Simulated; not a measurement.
# Heat capacity of HfS₂ from its phonons

HfS₂ (space group P3̄m1, No. 164); a = 3.593 Å and c = 5.946 Å. The phonons behind the curve were computed with PBEsol from force constants that density-functional perturbation theory gave on 3 × 3 × 2 wavevectors (a plane-wave cutoff of 420 eV and 9 × 9 × 6 k-points), at the computed lattice constants.

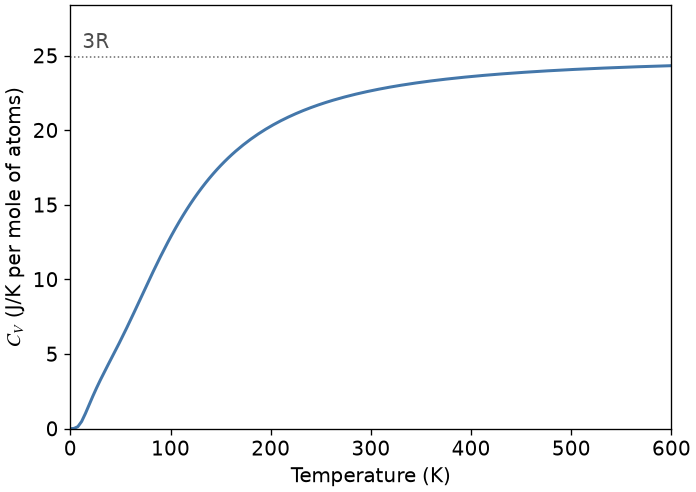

At 300 K the heat capacity is 22.6 J/K per mole of atoms, 91 % of the classical 3R = 24.9. Half of 3R is reached at 97 K and 90 % at 287 K. The highest phonon frequency is 336 cm⁻¹, which corresponds to 483 K: far below that temperature the stiffest modes are hardly excited. All of this is harmonic, at constant volume.

Its layers are held together partly by dispersion forces, which PBEsol leaves out, so spacings and soft modes between them are uncertain.

Measured cost: 16 s on 1 × NVIDIA GB200 (shared by up to 2 runs) with 18 threads of Arm Neoverse V2, shared host (DFPT phonons, PBEsol, HfS2, 3 atoms, k-mesh 9×9×6, cutoff 420 eV, q-mesh 3×3×2).
